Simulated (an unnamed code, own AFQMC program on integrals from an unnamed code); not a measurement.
# CHAl (singlet): quantum Monte Carlo beside coupled cluster at scale of all distances = 1.285, 6-31G, part 2 of 3

unnamed code, Gaussian basis, and an in-house AFQMC program on its integrals; all values are calculated; 6-31G, frozen cores. Earlier steps stand in the parts before.

## (11) CCSDTQ on RHF

in.yaml

```yaml
crystal:
  periodic: [false, false, false]
  atoms:
    - {symbol: Al, position_ang: [0.000000, 0.000000, 0.142386]}
    - {symbol: C, position_ang: [0.000000, 0.000000, -2.329349]}
    - {symbol: H, position_ang: [0.000000, 0.000000, 2.186963]}
basis:
  gaussian: {orbitals: 6-31G}
magnetization: {spin_polarized: false}
correlation: {method: ccsdtq, electrons: outside_noble_gas}
```

Run with:

```
dft run in.yaml --threads 1 --pin off --events-out ev --progress --plain --max-ram 15360MiB --backend cuda --devices 0, --max-vram 18GiB
```

Standard output (excerpt; [...] marks lines left out):

```text
Functional definition: HF
  name "HF"
  cite "Fock, Z. Phys. 61, 126 (1930) doi:10.1007/BF01340294"
  parent pbe
[...]
502 factors; integrals over basis functions are off by at most 1.3e-7 eV
[...]
mean field -7619.55205549 eV, -280.0133733212 hartree, gradient 2.6e-6 eV, S^2 0.000000; 6 other end points of the search recorded, 0 dependent functions left out; unrestricted orbitals would lower it
[...]
reference -7619.55205549 eV, -280.0133733212 hartree; 4, 4 occupied and 14, 14 virtual orbitals, 502 factors
second order -2.50220119 eV of doubles, -0.00000000 eV of singles
cycle   1  -3.09232183 eV  change   -5.9e-1 eV  update   1.4e-1
[...]
cycle   4  -4.48798139 eV  change    5.2e-7 eV  update   2.8e-7
WARN: these amplitudes may be one of several solutions (largest doubles amplitude 0.62, level shift 0.00 eV)
Total energy: -7624.04003688 eV, -280.1783035952 hartree
```

It took 7.5 s on 1 × NVIDIA H100 80GB HBM3 with 1 thread of AMD EPYC 7R13 (Zen 3), shared host; peak host memory 1.5 GiB.

From the report: correlation -4.4880 eV; T1 0.129; largest double amplitude 0.62. The report flags that the cluster equations may have other roots.

## (12) B2PLYP (unrestricted)

in.yaml, as its differences from that of step 11:

```diff
@@ -8,3 +8,4 @@
   gaussian: {orbitals: 6-31G}
-magnetization: {spin_polarized: false}
-correlation: {method: ccsdtq, electrons: outside_noble_gas}
+magnetization: {spin_polarized: true, initial_magnetization: 0}
+hamiltonian: {xc: {name: B2PLYP}}
+correlation: {electrons: outside_noble_gas}
```

Run with:

```
dft run in.yaml --threads 1 --pin off --events-out ev --progress --plain --max-ram 5120MiB --backend cpu
```

Standard output (excerpt; [...] marks lines left out):

```text
Functional definition: B2PLYP
  name "B2PLYP"
  cite "Grimme, J. Chem. Phys. 124, 034108 (2006) doi:10.1063/1.2148954"
  cite "Becke, Phys. Rev. A 38, 3098 (1988) doi:10.1103/PhysRevA.38.3098"
  cite "Lee, Yang & Parr, Phys. Rev. B 37, 785 (1988) doi:10.1103/PhysRevB.37.785"
[...]
297 factors; integrals over basis functions are off by at most 1.3e-4 eV
[...]
mean field -7635.29107458 eV, -280.5917716046 hartree, gradient 2.0e-6 eV, S^2 1.000000; 10 other end points of the search recorded, 0 dependent functions left out
6 core orbitals not correlated: weight in the atoms' cores, before any rotation towards them, 1.000 or more for the frozen orbitals, at most 0.000 for the correlated occupied ones
reference -7635.29120725 eV, -280.5917764804 hartree; 4, 4 occupied and 14, 14 virtual orbitals, 297 factors
second order -3.26955630 eV of doubles, -0.00000000 eV of singles
Total energy: -7636.17398746 eV, -280.6242180544 hartree
```

Wall time 2.4 s (1 thread of AMD EPYC 7R13 (Zen 3), shared host); peak memory 1.5 GiB.

From the report: ⟨S²⟩ of the determinant 1.000 (pure singlet: 0.00). The determinant is far from a pure spin state, so its energy mixes those of several spin states (harmless only where they are near-degenerate, as at dissociation).

## (13) Phaseless AFQMC, CISD trial on RHF

It reads the integrals that the CCSD(T) run on this determinant wrote.

Run with:

```
afqmc ham --method phaseless --trial cisd --walkers 4000 --populations 20 --least-time 60 --time-step 0.005 --steps-per-block 50 --equilibration-blocks 40 --max-blocks 4000 --target-error 0.00034 --factor-cut 1e-05 --seed 9652 --release-times 0.24,0.51,0.99,1.62,2.4 --release-step 0.03 --release-every 3 --taylor-order 6
```

Standard output:

```text
orbitals 18  electrons 4 4  factors 101 of 297
reference energy -280.01337261 Eh
CCSD correlation -0.14750528 Eh in 20 cycles, weight of the determinant in the CISD state 0.6408
energy of the start -280.160878 Eh
 block  time / (1/Eh)  mean weight  energy / Eh
     1     0.250  1.0000  -280.159518
     2     0.500  1.0000  -280.159748
     3     0.750  0.9998  -280.160385
     4     1.000  1.0002  -280.161256
     5     1.250  0.9999  -280.162099
     6     1.500  0.9999  -280.162948
     7     1.750  1.0000  -280.163821
     8     2.000  0.9998  -280.164314
     9     2.250  1.0001  -280.164708
    10     2.500  1.0000  -280.165203
    13     3.250  1.0000  -280.166832
    16     4.000  0.9998  -280.167899
    19     4.750  1.0000  -280.167689
    22     5.500  1.0000  -280.169490
    25     6.250  1.0000  -280.168966
    28     7.000  1.0001  -280.168674
    31     7.750  1.0001  -280.170233
    34     8.500  0.9998  -280.170479
    37     9.250  1.0002  -280.169567
    40    10.000  0.9997  -280.170152
    43    10.750  1.0002  -280.170896
    46    11.500  1.0002  -280.170583
    49    12.250  1.0001  -280.170920
    52    13.000  1.0000  -280.172591
    55    13.750  0.9999  -280.171419
    58    14.500  1.0001  -280.170854
    61    15.250  1.0002  -280.172026
    64    16.000  0.9998  -280.171929
    67    16.750  1.0000  -280.172061
    70    17.500  1.0000  -280.172595
    73    18.250  1.0002  -280.170371
    76    19.000  0.9999  -280.171274
    79    19.750  0.9998  -280.172238
    82    20.500  1.0002  -280.171271
    85    21.250  0.9995  -280.170698
    88    22.000  1.0001  -280.171655
    91    22.750  0.9998  -280.171793
    94    23.500  0.9996  -280.171517
    97    24.250  0.9999  -280.172004
   100    25.000  1.0000  -280.171765
   103    25.750  1.0003  -280.172009
   106    26.500  1.0002  -280.170441
   109    27.250  0.9997  -280.171780
   112    28.000  1.0001  -280.170914
   115    28.750  0.9998  -280.171098
   118    29.500  1.0000  -280.171039
   121    30.250  1.0000  -280.170588
   124    31.000  0.9996  -280.173030
   127    31.750  1.0000  -280.173887
   130    32.500  1.0001  -280.169939
error from the spread of 20 populations
released: time / (1/Eh)  energy / Eh  error  mean overlap
  0.24  -280.172229  0.000308  0.9993
  0.51  -280.172508  0.000268  0.9994
  0.99  -280.172948  0.000271  1.0003
  1.62  -280.173546  0.000247  1.0019
  2.40  -280.173861  0.000343  1.0084
energy -280.171338 +/- 0.000313 Eh
```

Hardware: 1 × NVIDIA H100 80GB HBM3 with 2 threads of AMD EPYC 7R13 (Zen 3), shared host.

Energy -7623.8505 ± 0.0085 eV. Caveats: constraint bias not in the error; large difference.

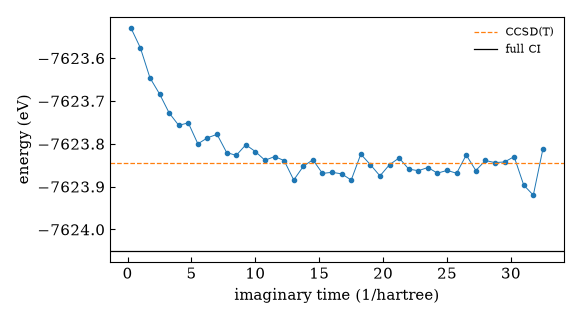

Block energies along the walk.

## (14) Phaseless AFQMC, CISD trial on RHF (settings varied)

It reads the integrals that the CCSD(T) run on this determinant wrote.

Run with:

```
afqmc ham --method phaseless --trial cisd --walkers 80 --populations 1 --least-time 40 --time-step 0.04 --steps-per-block 10 --equilibration-blocks 15 --max-blocks 150 --target-error 0.00136 --factor-cut 1e-05 --seed 839 --release-times 0.5,1,2 --release-step 0.05 --release-every 2 --taylor-order 4
```

Standard output:

```text
orbitals 18  electrons 4 4  factors 101 of 297
reference energy -280.01337261 Eh
CCSD correlation -0.14750528 Eh in 20 cycles, weight of the determinant in the CISD state 0.6408
energy of the start -280.160878 Eh
 block  time / (1/Eh)  mean weight  energy / Eh
     1     0.400  0.9976  -280.159119
     2     0.800  1.0012  -280.161301
     3     1.200  1.0040  -280.163619
     4     1.600  1.0003  -280.163752
     5     2.000  0.9975  -280.160427
     6     2.400  1.0047  -280.161811
     7     2.800  1.0039  -280.166542
     8     3.200  0.9919  -280.163656
     9     3.600  0.9910  -280.160606
    10     4.000  1.0033  -280.166375
    11     4.400  1.0121  -280.168656
    13     5.200  0.9919  -280.169938
    15     6.000  0.9994  -280.165469
    17     6.800  1.0024  -280.165397
    19     7.600  1.0019  -280.166959
    21     8.400  1.0015  -280.171741
    23     9.200  0.9947  -280.177894
    25    10.000  0.9916  -280.163316
    27    10.800  0.9970  -280.167270
    29    11.600  0.9985  -280.160437
    31    12.400  0.9979  -280.170891
    33    13.200  0.9883  -280.166586
    35    14.000  1.0005  -280.180759
    37    14.800  1.0004  -280.161903
    39    15.600  0.9924  -280.163886
    41    16.400  0.9881  -280.166244
    43    17.200  0.9999  -280.175657
    45    18.000  1.0078  -280.176158
    47    18.800  1.0056  -280.168283
    49    19.600  0.9910  -280.169549
    51    20.400  0.9877  -280.173187
    53    21.200  1.0012  -280.175876
    55    22.000  1.0008  -280.181682
    57    22.800  0.9995  -280.165362
    59    23.600  1.0046  -280.172497
    61    24.400  1.0006  -280.169787
    63    25.200  0.9995  -280.171239
    65    26.000  0.9780  -280.190263
    67    26.800  1.0011  -280.178580
    69    27.600  0.9945  -280.167693
    71    28.400  1.0126  -280.161707
    73    29.200  0.9918  -280.171273
    75    30.000  0.9992  -280.180541
    77    30.800  0.9954  -280.172545
    79    31.600  1.0074  -280.168265
    81    32.400  1.0015  -280.158267
    83    33.200  0.9949  -280.165894
    85    34.000  1.0140  -280.182296
    87    34.800  0.9891  -280.164500
    89    35.600  1.0063  -280.159494
    91    36.400  1.0001  -280.170132
    93    37.200  0.9927  -280.172219
    95    38.000  1.0030  -280.166840
    97    38.800  0.9917  -280.170242
    99    39.600  1.0049  -280.170940
   101    40.400  1.0063  -280.174263
   103    41.200  0.9854  -280.169839
   105    42.000  0.9935  -280.172930
   107    42.800  1.0013  -280.163616
   109    43.600  0.9991  -280.169180
   111    44.400  0.9985  -280.180323
   113    45.200  1.0058  -280.181154
   115    46.000  1.0054  -280.170832
blocks merged  error / Eh  count
     1  0.000617  100
     2  0.000765  50
     4  0.000931  25
     8  0.000873  12
released: time / (1/Eh)  energy / Eh  error  mean overlap
  0.50  -280.171301  0.000940  0.9957
  1.00  -280.172610  0.000995  1.0013
  2.00  -280.172359  0.001504  1.0063
energy -280.170737 +/- 0.000931 Eh
```

Energy -7623.8341 ± 0.0253 eV. Caveats: constraint bias not in the error; large difference.

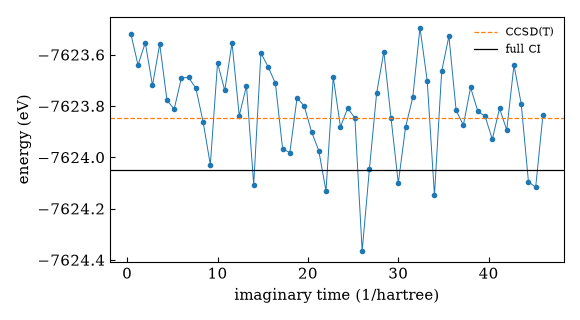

Block energies along the walk.

## (15) UHF

in.yaml, as its differences from that of step 12:

```diff
@@ -9,3 +9,3 @@
 magnetization: {spin_polarized: true, initial_magnetization: 0}
-hamiltonian: {xc: {name: B2PLYP}}
-correlation: {electrons: outside_noble_gas}
+hamiltonian: {xc: hf}
+output: {orbitals: {seedname: orbitals}}
```

Run with:

```
dft run in.yaml --threads 1 --pin off --events-out ev --progress --plain --max-ram 15360MiB --backend cuda --devices 0, --max-vram 18GiB
```

Standard output (excerpt; [...] marks lines left out):

```text
Functional definition: HF
  name "HF"
  cite "Fock, Z. Phys. 61, 126 (1930) doi:10.1007/BF01340294"
  parent pbe
[...]
297 factors; integrals over basis functions are off by at most 1.3e-4 eV
[...]
mean field -7620.98590787 eV, -280.0660664245 hartree, gradient 1.7e-5 eV, S^2 1.271316; 16 other end points of the search recorded, 0 dependent functions left out
reference -7620.98590787 eV, -280.0660664245 hartree; 10, 10 occupied and 14, 14 virtual orbitals, 297 factors
Total energy: -7620.98590787 eV, -280.0660664245 hartree
```

Run time: 3.5 s. Hardware: 1 × NVIDIA H100 80GB HBM3 with 1 thread of AMD EPYC 7R13 (Zen 3), shared host; peak host memory 1.5 GiB.

From the report: ⟨S²⟩ of the determinant 1.271 (pure singlet: 0.00). The determinant is far from a pure spin state, so its energy mixes those of several spin states (harmless only where they are near-degenerate, as at dissociation).

## (16) CCSD(T) on UHF

in.yaml, as its differences from that of step 15:

```diff
@@ -9,3 +9,2 @@
 magnetization: {spin_polarized: true, initial_magnetization: 0}
-hamiltonian: {xc: hf}
-output: {orbitals: {seedname: orbitals}}
+correlation: {method: ccsd_t, electrons: outside_noble_gas, hamiltonian_folder: ham}
```

Same command.

Standard output (excerpt; [...] marks lines left out):

```text
Functional definition: HF
  name "HF"
  cite "Fock, Z. Phys. 61, 126 (1930) doi:10.1007/BF01340294"
  parent pbe
[...]
297 factors; integrals over basis functions are off by at most 1.3e-4 eV
[...]
mean field -7620.98590787 eV, -280.0660664245 hartree, gradient 7.6e-6 eV, S^2 1.271316; 38 other end points of the search recorded, 0 dependent functions left out
determinant -7620.98590787 eV, -280.0660664245 hartree, with singles and doubles -7624.27423142 eV, -280.1869100859 hartree
[...]
second order -1.91420278 eV of doubles, -0.00000000 eV of singles
cycle   1  -3.46355801 eV  change    8.6e-7 eV  update   5.1e-6
[...]
cycle   5  -3.46355418 eV  change    1.3e-7 eV  update   9.3e-7
perturbative correction -0.29641216 eV, -0.0108929459 hartree
WARN: the results are in doubt because among natural orbitals full CI differs from the method by +1.157 eV
Total energy: -7624.74587421 eV, -280.2042426389 hartree
In doubt: among natural orbitals full CI differs from the method by +1.157 eV
```

Wall time 12 s (1 × NVIDIA H100 80GB HBM3 with 1 thread of AMD EPYC 7R13 (Zen 3), shared host); peak host memory 1.5 GiB.

From the report: ⟨S²⟩ of the determinant 1.271 (pure singlet: 0.00); correlation -3.7600 eV; T1 0.084; largest double amplitude 0.42. The determinant is far from a pure spin state, so its energy mixes those of several spin states (harmless only where they are near-degenerate, as at dissociation). Mind the lines of doubt at the end of the log.

This run also writes the integrals to the folder ham.

## (17) Full CI in the symmetry of the determinant

in.yaml

```yaml
crystal:
  periodic: [false, false, false]
  atoms:
    - {symbol: Al, position_ang: [0.000000, 0.000000, 0.142386]}
    - {symbol: C, position_ang: [0.000000, 0.000000, -2.329349]}
    - {symbol: H, position_ang: [0.000000, 0.000000, 2.186963]}
basis:
  gaussian: {orbitals: 6-31G, occupation: {up: {"A1": 7, "B1": 2, "B2": 1}, down: {"A1": 7, "B1": 1, "B2": 2}}}
correlation: {method: fci, electrons: outside_noble_gas}
```

The command is unchanged.

Standard output:

```text
Functional definition: HF
  name "HF"
  cite "Fock, Z. Phys. 61, 126 (1930) doi:10.1007/BF01340294"
  parent pbe
  exchange = exact_x
  correlation = 0
502 factors; integrals over basis functions are off by at most 1.3e-7 eV
Error: restricted determinants cannot hold 2 alpha and 1 beta electrons in irrep 1 (counted from 0)
```

Wall time 1.3 s (1 × NVIDIA H100 80GB HBM3 with 1 thread of AMD EPYC 7R13 (Zen 3), shared host); peak host memory 1.5 GiB.

The run was refused; it gives no energy for the table.

(Continued in part 3 of 3.)
